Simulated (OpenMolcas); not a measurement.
## Sb⁴⁺: multiconfigurational calculation

System: Sb⁴⁺.
Method: state-averaged XMS-CASPT2, IPEA shift 0, imaginary shift 0.1 hartree, closed shells 4d correlated, active space 1 electron in the shells 5s 5p, basis ANO-R1, X2C scalar Hamiltonian, spin-orbit coupling by RASSI with atomic mean-field integrals (OpenMolcas).

### The input
```
&GATEWAY
Coord
1

Sb 0.0 0.0 0.0
Basis=ANO-R1
Group=XYZ
NoMove
AngMom=0.0 0.0 0.0
AMFI
&SEWARD
&RASSCF
FileOrb=start.orb
Symmetry=1
Spin=2
nActEl=1 0 0
Inactive=14 9
Ras2=1 3
CIRoot=1 1 1
SDav=1
CIMx=300
Iter=120 100
PrWF=0.3
OrbListing=Nothing
MaxOrb=0
Atom
>>> COPY $Project.JobIph JOB001
&RASSCF
FileOrb=start.orb
Symmetry=2
Spin=2
nActEl=1 0 0
Inactive=14 9
Ras2=1 3
CIRoot=3 3 1
SDav=3
CIMx=300
Iter=120 100
PrWF=0.3
OrbListing=Nothing
MaxOrb=0
Atom
>>> COPY $Project.JobIph JOB002
&RASSI
NrOfJobIphs=2 1 3
1
1 2 3
IphNames
JOB001
JOB002
EJob
SpinOrbit
DIPRint=1.0
SOCoupling=1000.0
Subsets=2
MEES
Property=10
'ANGMOM' 1 'ANGMOM' 2 'ANGMOM' 3 'MLTPL  1' 1 'MLTPL  1' 2 'MLTPL  1' 3
'AMFI' 1 'AMFI' 2 'AMFI' 3 'MLTPL  2' 6
SOProperty=3
'ANGMOM' 1 'ANGMOM' 2 'ANGMOM' 3
>>> COPY JOB001 $Project.JobIph
&CASPT2
Multistate=1 1
Frozen=9 9
IPEA=0.0
Imaginary=0.1
MaxIter=60
WThr=0.0 0.3 0.05
PrWF=0.5
NoMix
>>> COPY JOB002 $Project.JobIph
&CASPT2
XMultistate=3 1 2 3
Frozen=9 9
IPEA=0.0
Imaginary=0.1
MaxIter=60
WThr=0.0 0.3 0.05
PrWF=0.5
NoMix
```

The file start.orb holds starting orbitals from an earlier step. A driver script formed the levels outside the program, from RASSI's spin-orbit matrix and the CASPT2 energies (for multi-state variants, the effective Hamiltonian), averaged over the components of each term or state. The log and the time are those of the CASPT2 step.

Hardware: 1 CPU thread, shared host.

### Output (extracts)
```
--- CASPT2 ---
Orbital specifications:
      -----------------------

      Symmetry species                           1   2
                                                ag  au
      Frozen orbitals                            9   9
      Inactive orbitals                          5   0
      Active orbitals                            1   3
      Secondary orbitals                         6  10
      Deleted orbitals                           0   0
      Number of basis functions                 21  22
Type of calculation                        SS-CASPT2
      Fock operator                              state-specific
      IPEA shift                                 0.00
      Real shift                                 0.00
      Imaginary shift                            0.10
      The input orbitals will be transformed to quasi-canonical
Reference energy:       -6474.6942893878
      E2 (Non-variational):      -0.2910290952
      Shift correction:          -0.0000732013
      E2 (Variational):          -0.2911022964
      Total energy:           -6474.9853916843
      Residual norm:              0.0000005288
      Reference weight:           0.95698
      Contributions to the CASPT2 correlation energy
      Active & Virtual Only:         -0.0000000000
      One Inactive Excited:          -0.0361060657
      Two Inactive Excited:          -0.2549230294
::    CASPT2 Root  1     Total energy:  -6474.98539168
--- CASPT2 ---
Orbital specifications:
      -----------------------

      Symmetry species                           1   2
                                                ag  au
      Frozen orbitals                            9   9
      Inactive orbitals                          5   0
      Active orbitals                            1   3
      Secondary orbitals                         6  10
      Deleted orbitals                           0   0
      Number of basis functions                 21  22
Type of calculation                        XMS-CASPT2
      Fock operator                              state-average
      IPEA shift                                 0.00
      Real shift                                 0.00
      Imaginary shift                            0.10
      The input orbitals will be transformed to quasi-canonical
      The input states will be rotated to diagonalize the Fock operator
Reference energy:       -6474.3226237023
      E2 (Non-variational):      -0.2863745694
      Shift correction:          -0.0000791420
      E2 (Variational):          -0.2864537114
      Total energy:           -6474.6090774137
      Residual norm:              0.0000008553
      Reference weight:           0.95690
      Contributions to the CASPT2 correlation energy
      Active & Virtual Only:         -0.0000000000
      One Inactive Excited:          -0.0317651324
      Two Inactive Excited:          -0.2546094370
Reference energy:       -6474.3226237023
      E2 (Non-variational):      -0.2863745694
      Shift correction:          -0.0000791420
      E2 (Variational):          -0.2864537114
      Total energy:           -6474.6090774137
      Residual norm:              0.0000008553
      Reference weight:           0.95690
      Contributions to the CASPT2 correlation energy
      Active & Virtual Only:         -0.0000000000
      One Inactive Excited:          -0.0317651324
      Two Inactive Excited:          -0.2546094370
::    XMS-CASPT2 Root  1     Total energy:  -6474.60907741
::    XMS-CASPT2 Root  2     Total energy:  -6474.60907741
::    XMS-CASPT2 Root  3     Total energy:  -6474.60907741
```

### Spin-orbit levels, grouped by J and assigned

| Configuration | Level | E (cm⁻¹) | LS purity (%) | Landé g |
| --- | --- | --- | --- | --- |
| 5s | ²S₁/₂ | 0 | 100 | 2.002 |
| 5p | ²P°₁/₂ | 76,860 | 100 | 0.666 |
| 5p | ²P°₃/₂ | 85,460 | 100 | 1.334 |

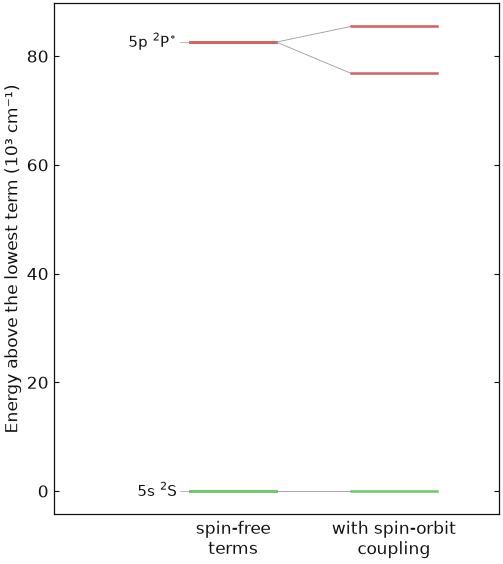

**Figure 1.** Terms of Sb V (Sb⁴⁺) without and with spin-orbit coupling; the J values are left off. 5s ²S (at 0) gives the one level J = 1/2; 5p ²P° (at 82,600 cm⁻¹) splits over 8,600 cm⁻¹ into J = 1/2, 3/2 from the bottom up (normal). The ground level lies 0 below the lowest term.

### Results in brief

- outcome: converged
- lowest level: 5s ²S₁/₂
- first excited level: 5p ²P°₁/₂, 76,856 cm⁻¹ (measured: 81,566)
- energy of the lowest spin-free term: −6474.98539 hartree
- energy of the lowest spin-orbit level: −6474.98539 hartree
- CASPT2 correlation energy: −0.2911 hartree
- largest spread among components of a term: 0.0 cm⁻¹
- lowest reference weight: 0.957
- wall time: 0.53 s

### Notes

To bear in mind: small basis contracted for the neutral atom, rough for a high charge.
